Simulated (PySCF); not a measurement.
**GeSiH6O2 (SMILES O[SiH2][O][GeH3]) at PBE/cc-pVDZ**

What is the vertical ionisation energy of GeSiH6O2 at PBE/cc-pVDZ? Input form: a Python script.

The calculation is run with PySCF 2.14.0.

### Step 1. The structure to begin with

The species is GeSiH6O2 (10 atoms), meant as a singlet with charge 0. As SMILES, `O[SiH2][O][GeH3]`. The coordinates come from a PBE0-D4/def2-TZVP relaxation. This is one conformer, not always the lowest.

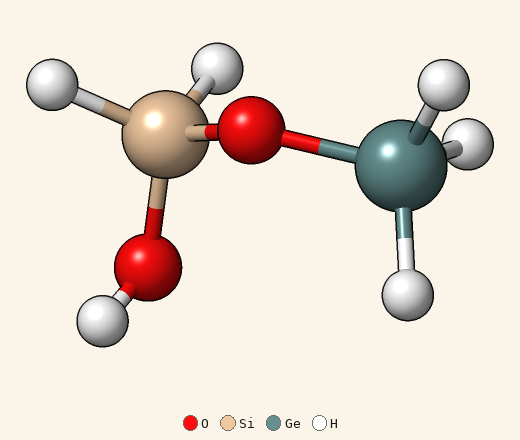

The structure, seen from a chosen angle (oxygen red, silicon light orange, germanium teal, hydrogen white).

### Step 2. The energy at PBE/cc-pVDZ

Contents of run.py:

```python
from pyscf import gto, dft

mol = gto.M(
    atom=[
    ('O', (-1.232000, 1.292500, -1.194500)),
    ('Si', (-0.170100, 1.366700, 0.058000)),
    ('O', (0.009600, -0.059300, 0.822200)),
    ('Ge', (0.612100, -1.651600, 0.304700)),
    ('H', (-2.161700, 1.193200, -0.985300)),
    ('H', (1.102700, 1.790700, -0.572300)),
    ('H', (-0.637900, 2.328200, 1.086900)),
    ('H', (-0.584100, -2.461900, -0.216100)),
    ('H', (1.221900, -2.293000, 1.556600)),
    ('H', (1.664600, -1.444700, -0.797100)),
],
    max_memory=1860,
    basis='cc-pvdz',
    verbose=4,
)

calc0 = dft.RKS(mol)
calc0.xc = 'pbe'
calc0.grids.level = 6
calc0.conv_tol = 1e-10
calc0.kernel()
if not calc0.converged:
    calc0 = calc0.newton().run(calc0.mo_coeff, calc0.mo_occ)

e_tot = calc0.e_tot
print('E(%s) = %.9f' % ('PBE', e_tot))
```

Command:

```
$ OMP_NUM_THREADS=1 python run.py
```

What it wrote:

```text
PySCF version 2.14.0

[INPUT] num. atoms = 10
[INPUT] num. electrons = 68
[INPUT] charge = 0
[INPUT] spin (= nelec alpha-beta = 2S) = 0
[INPUT] symmetry False subgroup None
[INPUT] Mole.unit = angstrom
[INPUT] Symbol           X                Y                Z      unit          X                Y                Z       unit  Magmom
[INPUT]  1 O     -1.232000000000   1.292500000000  -1.194500000000 AA   -2.328142585464   2.442471016000  -2.257277855793 Bohr   0.0
[INPUT]  2 Si    -0.170100000000   1.366700000000   0.058000000000 AA   -0.321442413789   2.582688694443   0.109604115225 Bohr   0.0
[INPUT]  3 O      0.009600000000  -0.059300000000   0.822200000000 AA    0.018141370796  -0.112060759187   1.553732819617 Bohr   0.0
[INPUT]  4 Ge     0.612100000000  -1.651600000000   0.304700000000 AA    1.156701360846  -3.121071667332   0.575799550155 Bohr   0.0
[INPUT]  5 H     -2.161700000000   1.193200000000  -0.985300000000 AA   -4.085020963472   2.254821211831  -1.861947150534 Bohr   0.0
[INPUT]  6 H      1.102700000000   1.790700000000  -0.572300000000 AA    2.083800997558   3.383932571259  -1.081490261089 Bohr   0.0
[INPUT]  7 H     -0.637900000000   2.328200000000   1.086900000000 AA   -1.205456294860   4.399660363212   2.053943324790 Bohr   0.0
[INPUT]  8 H     -0.584100000000  -2.461900000000  -0.216100000000 AA   -1.103789029358  -4.652316746067  -0.408369815519 Bohr   0.0
[INPUT]  9 H      1.221900000000  -2.293000000000   1.556600000000 AA    2.309056351606  -4.333142003628   2.941547685498 Bohr   0.0
[INPUT] 10 H      1.664600000000  -1.444700000000  -0.797100000000 AA    3.145638106951  -2.730087332159  -1.506300693891 Bohr   0.0

nuclear repulsion = 360.014728788766
number of shells = 39
number of NR pGTOs = 212
number of NR cGTOs = 103
basis = cc-pvdz
ecp = {}

******** <class 'pyscf.dft.rks.RKS'> ********
method = RKS
initial guess = minao
damping factor = 0
level_shift factor = 0
DIIS = <class 'pyscf.scf.diis.CDIIS'>
diis_start_cycle = 1
diis_space = 8
diis_damp = 0
SCF conv_tol = 1e-10
SCF conv_tol_grad = None
SCF max_cycles = 50
direct_scf = True
direct_scf_tol = 1e-13
XC library pyscf.dft.libxc version 7.0.0
    S. Lehtola, C. Steigemann, M. J.T. Oliveira, and M. A.L. Marques.,  SoftwareX 7, 1–5 (2018)
XC functionals = pbe
    J. P. Perdew, K. Burke, and M. Ernzerhof.,  Phys. Rev. Lett. 77, 3865 (1996)
    J. P. Perdew, K. Burke, and M. Ernzerhof.,  Phys. Rev. Lett. 78, 1396 (1997)
    J. P. Perdew, K. Burke, and M. Ernzerhof.,  Phys. Rev. Lett. 77, 3865 (1996)
    J. P. Perdew, K. Burke, and M. Ernzerhof.,  Phys. Rev. Lett. 78, 1396 (1997)
radial grids:
    Treutler-Ahlrichs [JCP 102, 346 (1995); DOI:10.1063/1.469408] (M4) radial grids

becke partition: Becke, JCP 88, 2547 (1988); DOI:10.1063/1.454033
pruning grids: <function nwchem_prune>
grids dens level: 6
symmetrized grids: False
atomic radii adjust function: <function treutler_atomic_radii_adjust>
small_rho_cutoff = 0
Set gradient conv threshold to 1e-05
Initial guess from minao.
tot grids = 461264
init E= -2519.61186262183
  HOMO = -0.333085330246719  LUMO = -0.0630932969009015  gap/eV = 7.34686
cycle= 1 E= -2519.70388471506  delta_E= -0.092  |g|= 1.16  |ddm|= 2.54
  HOMO = -0.0606290177171966  LUMO = -0.00215947256494609  gap/eV = 1.59104
cycle= 2 E= -2518.35031028851  delta_E= 1.35  |g|= 2.73  |ddm|= 3.48
  HOMO = -0.260832059126353  LUMO = -0.0274161165673461  gap/eV = 6.35157
cycle= 3 E= -2519.93822475978  delta_E= -1.59  |g|= 0.276  |ddm|= 2.98
  HOMO = -0.241032086557298  LUMO = -0.0137792141872937  gap/eV = 6.18387
cycle= 4 E= -2519.94354162796  delta_E= -0.00532  |g|= 0.258  |ddm|= 0.422
  HOMO = -0.251297568839006  LUMO = -0.0183989618376263  gap/eV = 6.33749
cycle= 5 E= -2519.95611978605  delta_E= -0.0126  |g|= 0.0445  |ddm|= 0.205
  HOMO = -0.252606077298087  LUMO = -0.0200124196512195  gap/eV = 6.32920
cycle= 6 E= -2519.95661699566  delta_E= -0.000497  |g|= 0.00699  |ddm|= 0.0485
  HOMO = -0.252309825534061  LUMO = -0.0191510591914006  gap/eV = 6.34457
cycle= 7 E= -2519.95663061855  delta_E= -1.36e-05  |g|= 0.00179  |ddm|= 0.00844
  HOMO = -0.252387617272538  LUMO = -0.0192428305508092  gap/eV = 6.34419
cycle= 8 E= -2519.95663130498  delta_E= -6.86e-07  |g|= 0.000396  |ddm|= 0.00158
  HOMO = -0.252441119663154  LUMO = -0.0192706646180039  gap/eV = 6.34489
cycle= 9 E= -2519.95663134415  delta_E= -3.92e-08  |g|= 8.28e-05  |ddm|= 0.000482
  HOMO = -0.252444293863604  LUMO = -0.0192777111374669  gap/eV = 6.34479
cycle= 10 E= -2519.95663134576  delta_E= -1.61e-09  |g|= 2.23e-05  |ddm|= 0.000105
  HOMO = -0.25244417654452  LUMO = -0.0192755048620668  gap/eV = 6.34484
cycle= 11 E= -2519.95663134592  delta_E= -1.59e-10  |g|= 2.73e-06  |ddm|= 2.84e-05
  HOMO = -0.252443837056875  LUMO = -0.0192753256436689  gap/eV = 6.34484
cycle= 12 E= -2519.95663134593  delta_E= -5.46e-12  |g|= 4.75e-07  |ddm|= 5.04e-06
  HOMO = -0.252443827280759  LUMO = -0.0192753261658378  gap/eV = 6.34484
Extra cycle  E= -2519.95663134592  delta_E= 6.37e-12  |g|= 5.29e-07  |ddm|= 1.38e-06
converged SCF energy = -2519.95663134592
E(PBE) = -2519.956631346
```

It took 52 s on 1 thread of Arm Neoverse V1, shared host; peak memory 0.56 GiB.

### Step 3. The doublet cation, same level

Contents of job.py:

```python
from pyscf import gto, dft

mol = gto.M(
    atom='''
O     -2.328143     2.442471    -2.257278
Si    -0.321442     2.582689     0.109604
O      0.018141    -0.112061     1.553733
Ge     1.156701    -3.121072     0.575800
H     -4.085021     2.254821    -1.861947
H      2.083801     3.383933    -1.081490
H     -1.205456     4.399660     2.053943
H     -1.103789    -4.652317    -0.408370
H      2.309056    -4.333142     2.941548
H      3.145638    -2.730087    -1.506301
''',
    basis='cc-pvdz',
    max_memory=1860,
    unit='bohr',
    charge=1,
    spin=1,
    verbose=3,
)

mf = dft.UKS(mol, xc='pbe')
mf.conv_tol = 1e-10
mf.grids.level = 6
mf.kernel()
if not mf.converged:
    mf = mf.newton().run(mf.mo_coeff, mf.mo_occ)

e_final = mf.e_tot
print('E(%s) = %.9f' % ('PBE', e_final))
```

Command:

```
$ OMP_NUM_THREADS=1 python job.py
```

What it wrote:

```text
converged SCF energy = -2519.59464535034  <S^2> = 0.75254067  2S+1 = 2.0025391
E(PBE) = -2519.594645350
```

It took 2.5 min on 1 thread of Arm Neoverse V1, shared host; peak memory 0.58 GiB.

### Step 4. What came out

At PBE/cc-pVDZ:

| quantity | value |
| --- | --- |
| singlet GeSiH6O2: total energy | -2519.95663 Eh |
| singlet GeSiH6O2: dipole moment | 1.36 D |
| singlet GeSiH6O2: HOMO energy | -6.87 eV |
| singlet GeSiH6O2: LUMO energy | -0.52 eV |
| singlet GeSiH6O2: HOMO–LUMO gap | 6.34 eV |
| doublet cation: total energy | -2519.59465 Eh |
| doublet cation: HOMO energy (highest over α and β) | -12.84 eV |
| doublet cation: LUMO energy (lowest over α and β) | -12.76 eV |
| doublet cation: ⟨S²⟩ | 0.753 |
| vertical ionisation energy (to the doublet cation) | 9.850 eV |

Removing an electron at fixed nuclei costs 9.85 eV (227 kcal/mol). −ε(HOMO) before ionisation, 6.87 eV, is 2.98 eV below this ionisation energy. Mulliken charges (doublet cation) run from -0.34 on O3 to +0.53 on Si2.
